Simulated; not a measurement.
# Cu12HF (slab): what the fields show

```cif
data_structure
_symmetry_space_group_name_H-M 'P 1'
_symmetry_Int_Tables_number 1
_cell_length_a 5.1320
_cell_length_b 5.1320
_cell_length_c 22.1216
_cell_angle_alpha 90.000
_cell_angle_beta 90.000
_cell_angle_gamma 120.000
_cell_volume 504.56
loop_
_atom_site_label
_atom_site_type_symbol
_atom_site_fract_x
_atom_site_fract_y
_atom_site_fract_z
_atom_site_occupancy
Cu1 Cu 0.33333 0.16667 0.18082 1
Cu2 Cu 0.33333 0.66667 0.18082 1
Cu3 Cu 0.83333 0.16667 0.18082 1
Cu4 Cu 0.83333 0.66667 0.18082 1
Cu5 Cu 0.16667 0.33333 0.27397 1
Cu6 Cu 0.16667 0.83333 0.27397 1
Cu7 Cu 0.66667 0.33333 0.27397 1
Cu8 Cu 0.66667 0.83333 0.27397 1
Cu9 Cu 0.00000 0.00000 0.36713 1
Cu10 Cu 0.00000 0.50000 0.36713 1
Cu11 Cu 0.50000 0.00000 0.36713 1
Cu12 Cu 0.50000 0.50000 0.36713 1
F1 F 0.23911 0.26089 0.46116 1
H1 H 0.42755 0.07245 0.46116 1
```

A point of a scan over the structure, not its minimum; not relaxed (largest force 1.9 eV/Å); computed without spin polarisation; PAW files of the earlier set (soft_1).

All numbers below come from DFT PBE, scalar-relativistic, plane waves, PAW.

In a PAW calculation such maps are meaningful between the atoms, not at the nuclei.

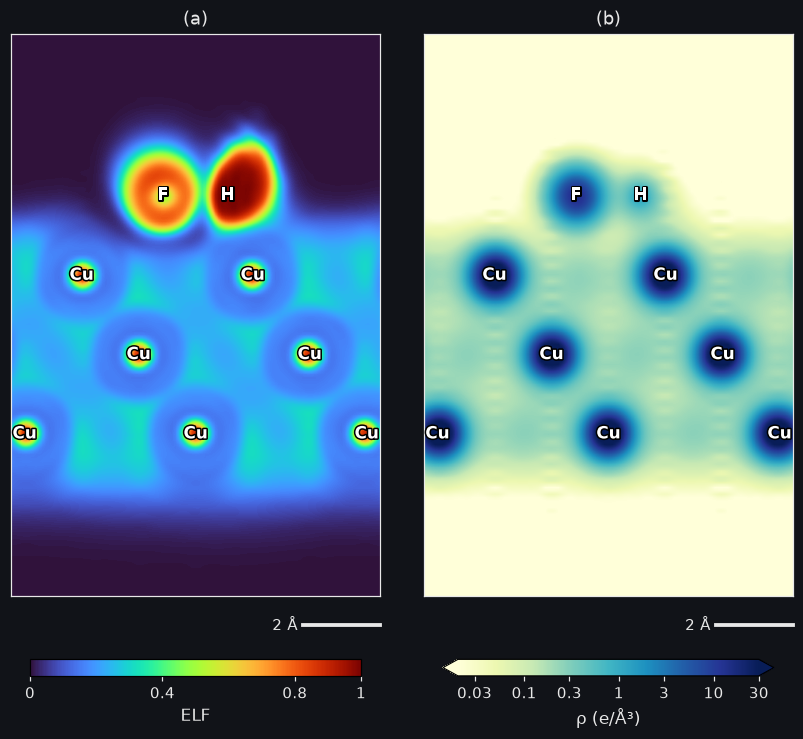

Figure 1. (a) ELF; (b) valence charge density (pseudo) on the (110) plane of the calculation cell, a cut from vacuum to vacuum.

> What does the map show?

The section cuts through Cu, F and H sites. Cu–H (2.18 Å): ρ is about 0.28 e/Å³ halfway; the ELF climbs to about 1 towards the hydrogen. The density dies away to nearly zero in the vacuum. The features right at Cu lie inside the PAW spheres, where the map follows smoothed inner orbitals and isn't to be read closely.

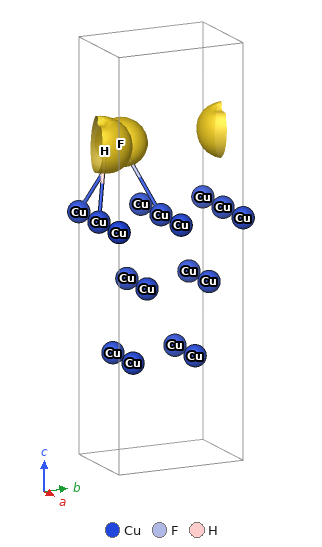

Figure 2. Isosurface of the electron localisation function at 0.75 (yellow), seen slightly off an axis. Only the valence region is drawn (cores and ρ < 0.01 e/Å³ removed). Sticks mark near contacts.

> What do the ELF domains correspond to?

The surface consists of one region around a hydrogen nucleus and one region wrapped around F (its valence shell), counted in one cell of 14 atoms. Counts are for one cell; the picture repeats the cell along the surface. Along the contacts the grid gives the following. Cu–F (2.45 Å): the ELF is about 0.05 at the midpoint: no localised pair shows between them.

> Does the calculation give a band gap?

It is gapless in this calculation (a metal or semimetal).

Run time: the PBE single point behind this (14 atoms in its input) took 91 s of wall time on 4 threads of Arm Neoverse N1, with a peak memory of 1.9 GiB. Launch command: `dft run input.yaml --threads 4 --pin off --max-ram 12288MiB --backend cpu --events-out ev --progress --plain --runs-dir out`. The host was shared, and the program was a development build.
